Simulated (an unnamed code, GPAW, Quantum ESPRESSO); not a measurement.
# Bilayer ZnCl2: surface electronic structure, part 2 of 8

Aim: the bands that angle-resolved photoemission would see on bilayer ZnCl2, and the vacuum level.

unnamed code, Quantum ESPRESSO 7.5 and GPAW 26.7.0; DFT, LDA, plane-wave PAW, default files, scalar-relativistic (the session's first sound run).

So far, gap on the k-mesh (eV): step 2 (the crystal that the slab is cut from) 3.51.

## (3) Relaxing the atoms

System of this step: ZnCl2. The cell holds 6 atoms: 4 Cl and 2 Zn. Cell: a = 3.700 Å, b = 3.700 Å, c = 23.003 Å, α = 90.0°, β = 90.0°, γ = 90.0°. It derives from ZnCl2. How the cell was made: sheets cut from a layered crystal; 2 sheets. Regions: L1, 1 atom (1 Cl); L2, 1 atom (1 Zn); L3, 1 atom (1 Cl); rest, 3 atoms (2 Cl and 1 Zn). Vacuum lies along c.

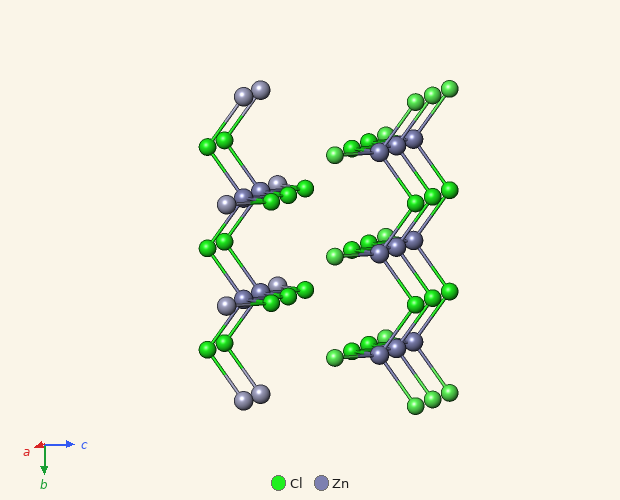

The cell of this step (chlorine green, zinc blue). 2×2×1 cells are drawn. Some periodic images of atoms are drawn too.

The cut or typed positions aren't at rest, and spectra shift with geometry, so the relaxation comes first. A dispersion term is on, which sets the spacing of the sheets. Its parameters are those fitted for PBE, a rough choice beside LDA, which binds strongly by itself.

input.yaml reads:

```yaml
crystal:
  lattice:
    - [3.7, 0.0, 0.0]
    - [0.0, 3.7, 0.0]
    - [0.0, 0.0, 23.0025]
  atoms:
    - { symbol: Cl, position: [0.0, 0.5, 0.673948484] }
    - { symbol: Zn, position: [0.0, 0.0, 0.615965656] }
    - { symbol: Cl, position: [0.5, 0.0, 0.557982828] }
    - { symbol: Cl, position: [0.0, 0.5, 0.442017172] }
    - { symbol: Zn, position: [0.5, 0.5, 0.384034344] }
    - { symbol: Cl, position: [0.5, 0.0, 0.326051516] }
kpoints:
  mp_grid: { grid: [6, 6, 1] }
scf:
  occupations: { method: fermi_dirac, width: 0.02 }
  n_extra_bands: 8
hamiltonian:
  xc: lda
  pseudopotentials: { kind: paw }
  dispersion: d3bj
output:
  forces: true
  write_potential: true
  volumetric_format: []
relax:
  f_tol: 0.03
  max_steps: 45
  cell: { fix: [c, alpha, beta] }
```

On the command line:

```
$ dft run input.yaml --threads 4 --pin off --max-ram 12288MiB --backend cpu --events-out ev --progress --plain --runs-dir out
```

Numbers of over 12 decimals in the logs are rounded to 6 here.

Output:

```text
Warning: the engine holds no damping parameters fitted to this dispersion correction and functional, so the run takes those fitted to pbe (hamiltonian.dispersion, under Limitations)
[...]
Crystal: 6 atoms, lattice volume = 314.904 Å³
Basis set: ecut = 420 eV, 6141 PW (Γ)
Bands: 34, of which v1, the nominal top of the filled ones, is band 26 counted from 1 (25 counted from 0)
Symmetry: 8 space group operations
[...]
k-points: 16 of 36
[...]
SCF iter   1: F=—  HF=-10676.222710 eV  |F-HF|=—  |Δ(HF+E_count)|=         —  Δρ=4.80e-3  dr2=6.66e-2  ethr=1.77e-3  ⟨swp⟩=9.9  Hψ=3110  notcnv=0
[...]
SCF iter   8: F=-10676.200706 eV  HF=-10676.200706 eV  |F-HF|=7.28e-9  |Δ(HF+E_count)|=   7.61e-9  Δρ=1.27e-6  dr2=1.07e-8  ethr=1.92e-10  ⟨swp⟩=9.1  Hψ=3586  notcnv=0
SCF 1 converged in 8 iterations: F = -10676.200706 eV  dr2 = 1.07e-8
[...]
relax step   1: F+E_penalty+E_count = -10676.20070550 eV  Δ(F+E_penalty+E_count) = +0.000e0 eV  max|allowed force component| = 3.746e-1 eV/Å  Δτ_max = 0.0000 Å  P = -1.815 GPa  Ω = 314.904 Å³  fix = [c, alpha, beta]  reactions: c -1.378 GPa  (8 SCF iters, dr2 threshold 1.00e-7 eV, accepted)
Crystal: 6 atoms, lattice volume = 298.476 Å³
Basis set: ecut = 420 eV, 5793 PW (Γ)
[...]
iter 1 solved again at ethr=1.70e-4 eV; its pass at ethr=3.10e-3 eV (dr2=8.86e-2 eV) is discarded
[...]
SCF iter   7: F=-10676.393731 eV  HF=-10676.393731 eV  |F-HF|=3.81e-8  |Δ(HF+E_count)|=   8.99e-7  Δρ=6.64e-6  dr2=1.17e-7  ethr=1.15e-9  ⟨swp⟩=9.2  Hψ=3871  notcnv=0
SCF 2 converged in 7 iterations: F = -10676.393731 eV  dr2 = 1.17e-7
relax step   2: F+E_penalty+E_count = -10676.39373139 eV  Δ(F+E_penalty+E_count) = -1.930e-1 eV  max|allowed force component| = 2.263e-1 eV/Å  Δτ_max = 0.1921 Å  P = -1.025 GPa  Ω = 298.476 Å³  energy of the carried Pulay correction = +1.332e-3 eV  fix = [c, alpha, beta]  reactions: c -0.854 GPa  (7 SCF iters, dr2 threshold 6.00e-7 eV, accepted)
Crystal: 6 atoms, lattice volume = 281.822 Å³
Basis set: ecut = 420 eV, 5485 PW (Γ)
[...]
SCF iter   7: F=-10676.432947 eV  HF=-10676.432947 eV  |F-HF|=6.13e-9  |Δ(HF+E_count)|=   1.59e-7  Δρ=2.38e-6  dr2=1.25e-8  ethr=1.15e-9  ⟨swp⟩=9.9  Hψ=4009  notcnv=0
SCF 3 converged in 7 iterations: F = -10676.432947 eV  dr2 = 1.25e-8
relax step   3: F+E_penalty+E_count = -10676.43294691 eV  Δ(F+E_penalty+E_count) = -3.922e-2 eV  max|allowed force component| = 1.617e-1 eV/Å  Δτ_max = 0.0551 Å  P = +0.557 GPa  Ω = 281.822 Å³  energy of the carried Pulay correction = +2.757e-3 eV  fix = [c, alpha, beta]  reactions: c +0.609 GPa  (7 SCF iters, dr2 threshold 6.00e-7 eV, accepted)
[...]
relax step   4: F+E_penalty+E_count = -10676.44243709 eV  Δ(F+E_penalty+E_count) = -9.490e-3 eV  max|allowed force component| = 1.169e-2 eV/Å  Δτ_max = 0.0318 Å  P = +0.013 GPa  Ω = 284.917 Å³  energy of the carried Pulay correction = +2.486e-3 eV  fix = [c, alpha, beta]  reactions: c +0.021 GPa  (5 SCF iters, dr2 threshold 6.00e-7 eV, accepted)
[...]
SCF iter   7: F=-10676.440274 eV  HF=-10676.440274 eV  |F-HF|=3.27e-11  |Δ(HF+E_count)|=  1.82e-11  Δρ=7.50e-8  dr2=1.14e-11  ethr=1.00e-12  ⟨swp⟩=7.1  Hψ=2802  notcnv=0
SCF 5 converged in 7 iterations: F = -10676.440274 eV  dr2 = 1.14e-11
relax step   5: F+E_penalty+E_count = -10676.44027432 eV  Δ(F+E_penalty+E_count) = +2.163e-3 eV  max|allowed force component| = 1.140e-2 eV/Å  Δτ_max = 0.0000 Å  P = +0.011 GPa  Ω = 284.917 Å³  fix = [c, alpha, beta]  reactions: c +0.021 GPa  stress off target by 1.37e-2 GPa on what of the cell is left free  SCF on the basis re-selected at this cell (its energy is not comparable with the rows above)  (7 SCF iters)
basis re-selected at this cell: Δ(F+E_penalty+E_count) = +2.163e-3 eV, ΔP = -0.002 GPa vs the last step (what re-selecting the basis moved, of the pressure what is left beyond the Pulay correction that the steps carried, after the strain that the cell walked since its last selection, with what the two solves' SCF thresholds leave and, on support functions, any second-order correction that the steps lacked; it is no measure of the basis error at this ecutwfc). The dense FFT grid was sized anew with the basis: this SCF ran on 24×24×160 points, the steps before it on 25×25×160, so part of this shift can come from that change (see relax.cell in the input reference). [rest of the remark cut]
WARN: The output density's exchange-correlation potential varies sharply where the density is thin. Do not read a vacuum level from v_tot or v_xc, or from such a field of the output density. On a cell that repeats whose density bears no net charge and no dipole along the vacuum's axis use v_es (v_loc + v_h of the components); under efield.dipole_correction with no amplitude use v_es + v_field, which holds any externa [...]
SCF converged after 7 iterations
Free energy (F): -10676.440274 eV
[...]
Internal energy: -10676.440274 eV  (E = F + TS)
E sigma→0 (E₀):  -10676.440274 eV
Fermi energy:    -0.768473 eV
[...]
--- Forces (eV/Å), atoms counted from 1 ---
  atom   1  Cl     0.00000000    -0.00000000    -0.00197193
  atom   2  Zn     0.00000000     0.00000000     0.01139879
  atom   3  Cl     0.00000000     0.00000000     0.00124966
  atom   4  Cl     0.00000000    -0.00000000    -0.00124966
  atom   5  Zn     0.00000000    -0.00000000    -0.01139879
  atom   6  Cl     0.00000000     0.00000000     0.00197193
  max |Σ_I F_I| component: 1.73e-18 eV/Å
--- Stress (GPa, compression-positive) ---
        0.013652       0.000000      -0.000000
        0.000000      -0.001367       0.000000
       -0.000000       0.000000       0.020696
  P = ⅓ Tr σ = 0.0110 GPa (0.110 kbar)
--- Band table (eV; the first three rows and the last of 16) ---
  k-point 0: bands = [... 22 lower, -3.2014, -3.0803, -2.8754, -2.7562, 1.2091, 2.0096, 2.7423, 3.1546, ... 4 higher]
  k-point 1: bands = [... 22 lower, -3.2766, -3.1512, -3.0482, -2.8954, 1.7923, 2.4450, 3.4212, 3.9065, ... 4 higher]
  k-point 2: bands = [... 22 lower, -3.5788, -3.4001, -2.9971, -2.9556, 2.3729, 2.6975, 4.3981, 4.5299, ... 4 higher]
  k-point 15: bands = [... 22 lower, -4.6275, -4.6275, -4.3322, -4.3322, 3.0820, 3.0820, 3.3543, 3.3543, ... 4 higher]
--- Relaxed structure (4 steps of the walk, 4 accepted, 1 SCFs on fresh bases) ---
  F+E_penalty+E_count = -10676.44027432 eV   max|allowed force component| = 1.140e-2 eV/Å   (the final SCF, on the basis selected at the relaxed cell)
  cell:  # Å, volume = 284.9173 Å³
    - [3.534808, 0, 0]
    - [0, 3.504112, 0]
    - [0, 0, 23.0025]
  atoms:
    - { symbol: Cl, position: [0, 0.500000, 0.667257] }
    - { symbol: Zn, position: [0, 0, 0.607311] }
    - { symbol: Cl, position: [0.5, 0, 0.548536] }
    - { symbol: Cl, position: [0, 0.500000, 0.451464] }
    - { symbol: Zn, position: [0.5, 0.500000, 0.392689] }
    - { symbol: Cl, position: [0.5, 0, 0.332743] }
```

Wall time 8.2 s (4 threads of Intel Xeon 6975P-C (Granite Rapids), shared host); peak memory 0.81 GiB.

Relaxation path:

```tsv
step	energy less that of the first step (eV)	largest force component (eV/Å)	pressure (GPa)	volume (Å³)
1	0.0000	0.3746	-1.82	314.90
2	-0.1930	0.2263	-1.03	298.48
3	-0.2322	0.1617	0.56	281.82
4	-0.2417	0.0117	0.01	284.92
5*	-0.2396	0.0114	0.01	284.92
```

Relaxation steps marked * repeat the geometry before them on a plane-wave basis chosen anew for their cell, so energy and pressure can jump there.

Forces are held to the 8 operations that the run works with; a distortion that breaks them can't arise in this run.

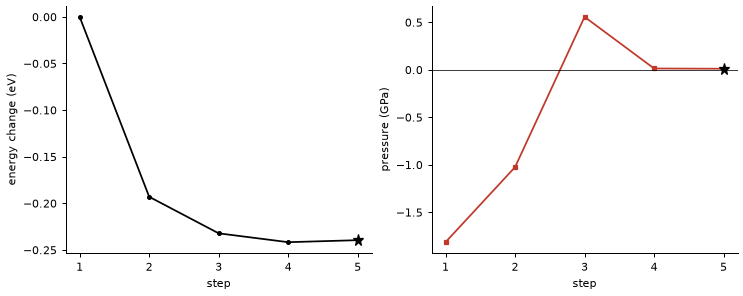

Energy and pressure along the relaxation. Stars mark steps on a basis chosen anew.

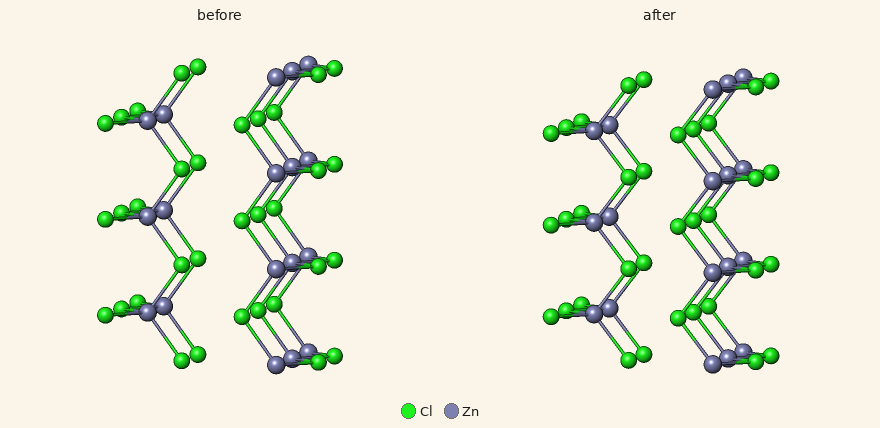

Before and after, at one scale.

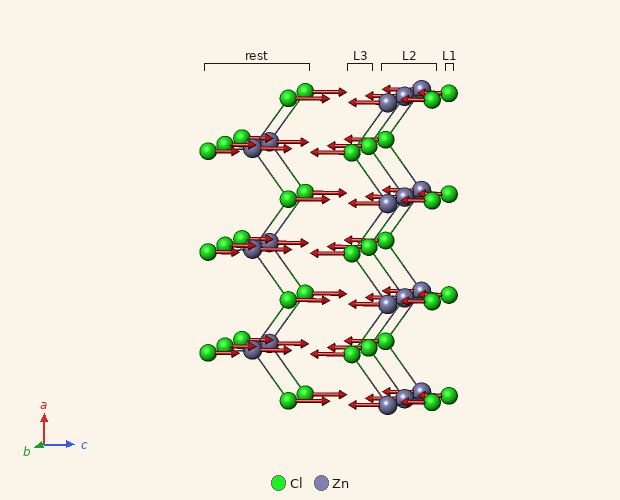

Displacements in the relaxation, exaggerated, measured against the changing cell; the longest in the cell stands for 0.22 Å. 3×2×1 cells are drawn. Some periodic images of atoms are drawn too.

```tsv
cell as run	before	after	change
a (Å)	3.700	3.535	-4.5 %
b (Å)	3.700	3.504	-5.3 %
```

The atoms that moved most (Å, along periodic axes as changes of fractional coordinates times the final cell, across vacuum about the mean position):

```tsv
atom	dx	dy	dz	length
Cl3	0.000	0.000	-0.217	0.217
Cl4	0.000	0.000	0.217	0.217
Zn5	0.000	0.000	0.199	0.199
Zn2	0.000	0.000	-0.199	0.199
Cl6	0.000	0.000	0.154	0.154
Cl1	0.000	0.000	-0.154	0.154
```

Final coordinates:

```xyz
6
Lattice="3.5348 0.0000 0.0000 0.0000 3.5041 0.0000 0.0000 0.0000 23.0025" Properties=species:S:1:pos:R:3
Cl    0.0000    1.7521   15.3486
Zn    0.0000    0.0000   13.9697
Cl    1.7674    0.0000   12.6177
Cl    0.0000    1.7521   10.3848
Zn    1.7674    1.7521    9.0328
Cl    1.7674    0.0000    7.6539
```

This step gave:

- free energy: -10676.4403 eV
- Fermi energy: -0.7685 eV
- symmetry operations: 8
- pressure: 0.01099 GPa
- gap on the k-mesh: 3.965 eV
- ionisation potential, upper face: 7.569 eV
- upper vacuum level less the lowest empty level (Kohn–Sham affinity): 3.604 eV
- ionisation potential, lower face: 7.569 eV

The relaxation ends with a largest force component of 0.011 eV/Å.

[end of part 2 of 8]

[Logs are printed without paths, hosts, clocks, repeated set-up lines and the standing remarks that a program may print on its own settings, such as how far it seeks lower states.]

[Hosts, paths, dates, database ids (printed as entryN), source tags and the programs' standing remarks are cut or masked in the printed files.]

[Maps of the electrostatic potential energy from the unnamed code leave out the sawtooth potential of an applied field or a dipole correction, so their vacuum need not be flat; work functions include it.]
